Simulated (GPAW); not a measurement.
# X-ray absorption near the Ga K edge of GaP

GaP (space group R3̄m, No. 166), with a = 3.886 Å and c = 19.292 Å. The absorbing Ga atom has three P at 2.40 Å and one Ga at 2.49 Å as nearest neighbours. The Ga K edge was computed with LDA in GPAW, from dipole transitions into the empty bands. One of the 12 atoms of the repeated cell carries a full core hole. Each line is drawn as a Gaussian of 1.82 eV full width that widens to 3.5 eV at 25 eV.

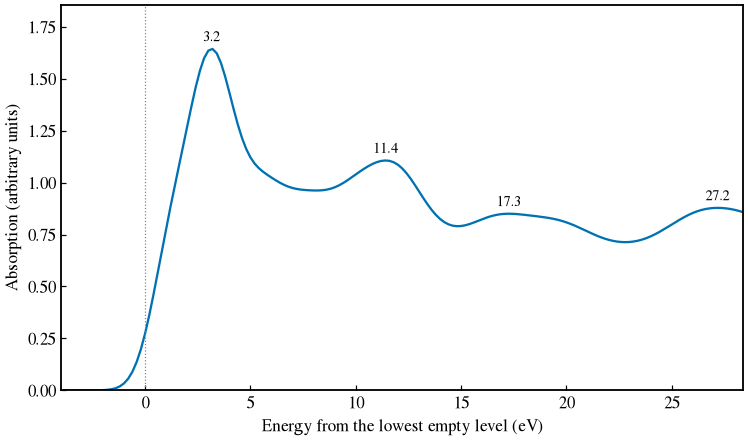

## Exercises

1. At what energy does the curve first reach half of its greatest height?
2. Which states does this edge probe?
3. At what energy does the absorption peak in the range shown?

## Answers

1. At about 1.1 eV.
2. The curve maps the empty p states around the Ga atom, as the electron comes from a 1s level.
3. 3.2 eV above the lowest empty level.

With holes 6.7 Å apart the shape may not be converged with the size of the cell. GaP normally takes another structure (F4̄3m).

Wall times of the underlying runs (GPAW, LDA, GaP, cutoff 430 eV), all on 4 MPI ranks of Arm Neoverse V2, shared host:

| run | atoms | k-mesh | spectrum's k-mesh | empty bands | core hole | wall time |
| --- | --- | --- | --- | --- | --- | --- |
| SCF | 4 | 8×8×8 | – | – | – | 45 s |
| core-level spectrum | 12 | 3×3×3 | 5×5×4 | 153 | FCH | 3.7 min |
